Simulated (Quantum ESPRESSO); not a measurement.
## Ta₂C: geometry relaxation (part 1 of 2)

System: Ta₂C (P-1, 3 atoms in the cell).
Method: Kohn-Sham DFT of a periodic cell, PBEsol, GBRV 1.5 PBEsol, no spin polarisation (Quantum ESPRESSO 7.5).

The structure derives from an entry of the Crystallography Open Database.

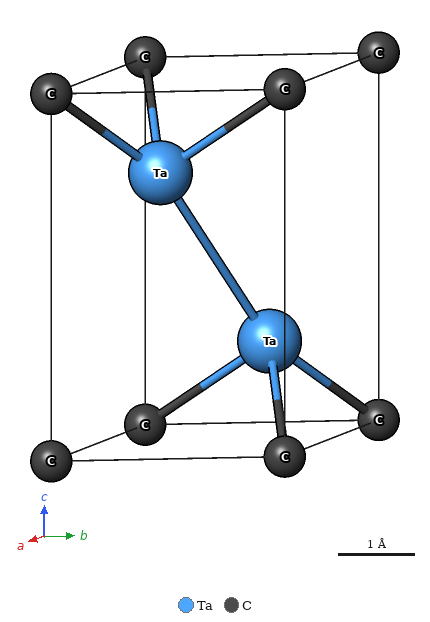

Fig. 1: The starting structure (ball-and-stick view of the cell of the calculation, seen slightly off an axis). An atom can appear more than once, as a periodic image. Near neighbours in the periodic cell (some may lie outside the picture): Ta has 3 C at 2.18 to 2.19 Å and 12 Ta at 3.03 to 3.12 Å; C has 6 Ta at 2.18 to 2.19 Å.

The input:
```
&CONTROL
  calculation = 'relax'
  prefix = 'pwscf'
  outdir = './tmp'
  pseudo_dir = './pseudo'
  tprnfor = .true.
  tstress = .true.
  disk_io = 'low'
  nstep = 40
  forc_conv_thr = 0.0004
  etot_conv_thr = 1d-05
/
&SYSTEM
  ibrav = 0
  nat = 3
  ntyp = 2
  ecutwfc = 56
  ecutrho = 448
  nbnd = 22
  occupations = 'smearing'
  smearing = 'fd'
  degauss = 0.00367493
/
&ELECTRONS
  conv_thr = 6d-10
  electron_maxstep = 120
  mixing_beta = 0.5
/
&IONS
  ion_dynamics = 'bfgs'
/
ATOMIC_SPECIES
Ta   180.9479 ta_pbesol_v1.uspp.F.UPF
C     12.0110 c_pbesol_v1.2.uspp.F.UPF
CELL_PARAMETERS angstrom
   3.1059000000   -0.0155295000    0.0000000000
  -1.5663989415    2.6975530516    0.0000000000
   0.0000000000    0.0000000000    4.9464000000
ATOMIC_POSITIONS angstrom
Ta     1.5484670197    0.8888313504    3.6998577360
Ta    -0.0089659612    1.7931922012    1.2465422640
C      0.0000000000    0.0000000000    0.0000000000
K_POINTS automatic
8 8 5 0 0 0
```

Machine: 2 threads of AMD EPYC (Zen 5), 32 GiB of memory available, shared host.

Launch command:
```bash
OMP_NUM_THREADS=1 mpirun -n 2 pw.x -nk 2 -in pw.in > pw.out
```

What the program printed:
```
This program is part of the open-source Quantum ESPRESSO suite
     for quantum simulation of materials; please cite
         "P. Giannozzi et al., J. Phys.:Condens. Matter 21 395502 (2009);
         "P. Giannozzi et al., J. Phys.:Condens. Matter 29 465901 (2017);
         "P. Giannozzi et al., J. Chem. Phys. 152 154105 (2020);
          URL
     in publications or presentations arising from this work. More details at

     Message from routine setup:
     using ibrav=0 with symmetry is DISCOURAGED, use correct ibrav instead

     K-points division:     npool     =       2
     Subspace diagonalization in iterative solution of the eigenvalue problem:
     a serial algorithm will be used

     G-vector sticks info
     --------------------
     sticks:   dense  smooth     PW     G-vecs:    dense   smooth      PW
     Sum        1063     525    167                44669    15741    2935

     Using Slab Decomposition

     bravais-lattice index     =            0
     lattice parameter (alat)  =       5.8694  a.u.
     unit-cell volume          =     278.8564 (a.u.)^3
     number of atoms/cell      =            3
     number of atomic types    =            2
     number of electrons       =        30.00
     number of Kohn-Sham states=           22
     kinetic-energy cutoff     =      56.0000  Ry
     charge density cutoff     =     448.0000  Ry
     scf convergence threshold =      6.0E-10
     mixing beta               =       0.5000
     number of iterations used =            8  plain     mixing
     energy convergence thresh.=      1.0E-05
     force convergence thresh. =      4.0E-04
     Exchange-correlation= SLA  PW   PSX  PSC
                           (   1   4  10   8   0   0   0)
     nstep                     =           40

     celldm(1)=   5.869374  celldm(2)=   0.000000  celldm(3)=   0.000000
     celldm(4)=   0.000000  celldm(5)=   0.000000  celldm(6)=   0.000000

     crystal axes: (cart. coord. in units of alat)
               a(1) = (   0.999988  -0.005000   0.000000 )
               a(2) = (  -0.504324   0.868515   0.000000 )
               a(3) = (   0.000000   0.000000   1.592562 )

     reciprocal axes: (cart. coord. in units 2 pi/alat)
               b(1) = (  1.002924  0.582372 -0.000000 )
               b(2) = (  0.005774  1.154744 -0.000000 )
               b(3) = ( -0.000000 -0.000000  0.627919 )

     PseudoPot. # 1 for Ta read from file:
     ta_pbesol_v1.uspp.F.UPF
     Pseudo is Ultrasoft + core correction, Zval = 13.0
     Generated by new atomic code, or converted to UPF format
     Using radial grid of  921 points,  7 beta functions with:
                l(1) =   0
                l(2) =   0
                l(3) =   1
                l(4) =   1
                l(5) =   2
                l(6) =   2
                l(7) =   3
     Q(r) pseudized with  6 coefficients,  rinner =    1.300   1.300   1.300
                                                       1.300   1.300   1.300
                                                       1.300

     PseudoPot. # 2 for C  read from file:
     c_pbesol_v1.2.uspp.F.UPF
     Pseudo is Ultrasoft + core correction, Zval =  4.0
     Generated by new atomic code, or converted to UPF format
     Using radial grid of  721 points,  4 beta functions with:
                l(1) =   0
                l(2) =   0
                l(3) =   1
                l(4) =   1
     Q(r) pseudized with  8 coefficients,  rinner =    1.100   1.100   1.100

     atomic species   valence    mass     pseudopotential
     Ta               13.00   180.94790     Ta( 1.00)
     C                 4.00    12.01100     C ( 1.00)

      2 Sym. Ops., with inversion, found

   Cartesian axes

     site n.     atom                  positions (alat units)
         1        Ta     tau(   1) = (   0.4985504   0.2861716   1.1912204  )
         2        Ta     tau(   2) = (  -0.0028867   0.5773431   0.4013415  )
         3        C      tau(   3) = (   0.0000000   0.0000000   0.0000000  )

     number of k points=   162  Fermi-Dirac smearing, width (Ry)=  0.0037

     Number of k-points >= 100: set verbosity='high' to print them.

     Dense  grid:    44669 G-vectors     FFT dimensions: (  40,  40,  64)

     Smooth grid:    15741 G-vectors     FFT dimensions: (  27,  30,  45)

     Initial potential from superposition of free atoms

     starting charge      29.9979, renormalised to      30.0000

     negative rho (up, down):  1.882E-01 0.000E+00
     Starting wfcs are   30 randomized atomic wfcs

     Self-consistent Calculation

     iteration #  1     ecut=    56.00 Ry     beta= 0.50
     Davidson diagonalization with overlap
     ethr =  1.00E-02,  avg # of iterations =  2.0

     negative rho (up, down):  1.937E-01 0.000E+00

     total energy              =    -294.87982463 Ry
     estimated scf accuracy    <       0.63969476 Ry

     iteration #  2     ecut=    56.00 Ry     beta= 0.50
     Davidson diagonalization with overlap
     ethr =  2.13E-03,  avg # of iterations =  2.5

     negative rho (up, down):  1.958E-01 0.000E+00

     total energy              =    -295.03568598 Ry
     estimated scf accuracy    <       0.48900300 Ry

     iteration #  3     ecut=    56.00 Ry     beta= 0.50
     Davidson diagonalization with overlap
     ethr =  1.63E-03,  avg # of iterations =  2.0

     negative rho (up, down):  1.979E-01 0.000E+00

     total energy              =    -295.12651831 Ry
     estimated scf accuracy    <       0.00722667 Ry

     iteration #  4     ecut=    56.00 Ry     beta= 0.50
     Davidson diagonalization with overlap
     ethr =  2.41E-05,  avg # of iterations =  3.0

     negative rho (up, down):  2.005E-01 0.000E+00

     total energy              =    -295.12743304 Ry
     estimated scf accuracy    <       0.00111127 Ry

     iteration #  5     ecut=    56.00 Ry     beta= 0.50
     Davidson diagonalization with overlap
     ethr =  3.70E-06,  avg # of iterations =  2.5

     negative rho (up, down):  2.007E-01 0.000E+00

     total energy              =    -295.12750147 Ry
     estimated scf accuracy    <       0.00007141 Ry

     iteration #  6     ecut=    56.00 Ry     beta= 0.50
     Davidson diagonalization with overlap
     ethr =  2.38E-07,  avg # of iterations =  2.5

     negative rho (up, down):  2.008E-01 0.000E+00

     total energy              =    -295.12752118 Ry
     estimated scf accuracy    <       0.00001828 Ry

     iteration #  7     ecut=    56.00 Ry     beta= 0.50
     Davidson diagonalization with overlap
     ethr =  6.09E-08,  avg # of iterations =  2.0

     negative rho (up, down):  2.008E-01 0.000E+00

     total energy              =    -295.12752516 Ry
     estimated scf accuracy    <       0.00000049 Ry

     iteration #  8     ecut=    56.00 Ry     beta= 0.50
     Davidson diagonalization with overlap
     ethr =  1.64E-09,  avg # of iterations =  2.0

     negative rho (up, down):  2.008E-01 0.000E+00

     total energy              =    -295.12752525 Ry
     estimated scf accuracy    <          7.6E-09 Ry

     iteration #  9     ecut=    56.00 Ry     beta= 0.50
     Davidson diagonalization with overlap
     ethr =  2.53E-11,  avg # of iterations =  2.7

     negative rho (up, down):  2.008E-01 0.000E+00

     End of self-consistent calculation

     Number of k-points >= 100: set verbosity='high' to print the bands.

     the Fermi energy is    18.3020 ev

!    total energy              =    -295.12752526 Ry
     estimated scf accuracy    <          9.1E-11 Ry
     smearing contrib. (-TS)   =      -0.00055055 Ry
     internal energy E=F+TS    =    -295.12697471 Ry

     The total energy is F=E-TS. E is the sum of the following terms:
     one-electron contribution =     -29.36960097 Ry
     hartree contribution      =      30.52592227 Ry
     xc contribution           =     -87.68775504 Ry
     ewald contribution        =    -208.59554097 Ry

     convergence has been achieved in   9 iterations

     negative rho (up, down):  2.008E-01 0.000E+00

     Forces acting on atoms (cartesian axes, Ry/au):

     atom    1 type  1   force =     0.00004913    0.00002292   -0.00314000
     atom    2 type  1   force =    -0.00004913   -0.00002292    0.00314000
     atom    3 type  2   force =     0.00000000    0.00000000    0.00000000

     Total force =     0.004441     Total SCF correction =     0.000055

     Computing stress (Cartesian axis) and pressure

     negative rho (up, down):  2.008E-01 0.000E+00
          total   stress  (Ry/bohr**3)                   (kbar)     P=      -29.58
  -0.00018322   0.00011615  -0.00003194          -26.95       17.09       -4.70
   0.00011615  -0.00018108  -0.00000021           17.09      -26.64       -0.03
  -0.00003194  -0.00000021  -0.00023894           -4.70       -0.03      -35.15

     BFGS Geometry Optimization
     Energy error            =      2.0E-05 Ry
     Gradient error          =      3.1E-03 Ry/Bohr

     number of scf cycles    =   1
     number of bfgs steps    =   0

     energy             new  =    -295.1275252568 Ry

     new trust radius        =       0.0031404709 bohr
     new conv_thr            =       0.0000000006 Ry

ATOMIC_POSITIONS (angstrom)
Ta               1.5484930198        0.8888434784        3.6981961180
Ta              -0.0089919613        1.7931800732        1.2482038820
C                0.0000000000        0.0000000000        0.0000000000

     NEW-OLD atomic charge density approx. for the potential

     negative rho (up, down):  2.007E-01 0.000E+00

     Self-consistent Calculation

     iteration #  1     ecut=    56.00 Ry     beta= 0.50
     Davidson diagonalization with overlap
     ethr =  1.00E-06,  avg # of iterations =  2.8

     Threshold (ethr) on eigenvalues was too large:
     Diagonalizing with lowered threshold

     Davidson diagonalization with overlap
     ethr =  1.51E-08,  avg # of iterations =  2.0

     negative rho (up, down):  2.007E-01 0.000E+00

     total energy              =    -295.12753712 Ry
     estimated scf accuracy    <       0.00000500 Ry

     iteration #  2     ecut=    56.00 Ry     beta= 0.50
     Davidson diagonalization with overlap
     ethr =  1.67E-08,  avg # of iterations =  2.3

     negative rho (up, down):  2.007E-01 0.000E+00

     total energy              =    -295.12753844 Ry
     estimated scf accuracy    <       0.00000472 Ry

     iteration #  3     ecut=    56.00 Ry     beta= 0.50
     Davidson diagonalization with overlap
     ethr =  1.57E-08,  avg # of iterations =  2.0

     negative rho (up, down):  2.007E-01 0.000E+00

     total energy              =    -295.12753921 Ry
     estimated scf accuracy    <       0.00000003 Ry

     iteration #  4     ecut=    56.00 Ry     beta= 0.50
     Davidson diagonalization with overlap
     ethr =  1.03E-10,  avg # of iterations =  2.7

     negative rho (up, down):  2.007E-01 0.000E+00

     total energy              =    -295.12753922 Ry
     estimated scf accuracy    <          9.1E-09 Ry

     iteration #  5     ecut=    56.00 Ry     beta= 0.50
     Davidson diagonalization with overlap
     ethr =  3.02E-11,  avg # of iterations =  2.4

     negative rho (up, down):  2.007E-01 0.000E+00

     total energy              =    -295.12753922 Ry
     estimated scf accuracy    <          1.6E-09 Ry
```

Time and hardware: the PBEsol relaxation behind this (3 atoms in its input) took 66 s (wall time) on 2 MPI ranks of AMD EPYC 9R45 (Zen 5). The machine was shared with other jobs, which can slow a run.
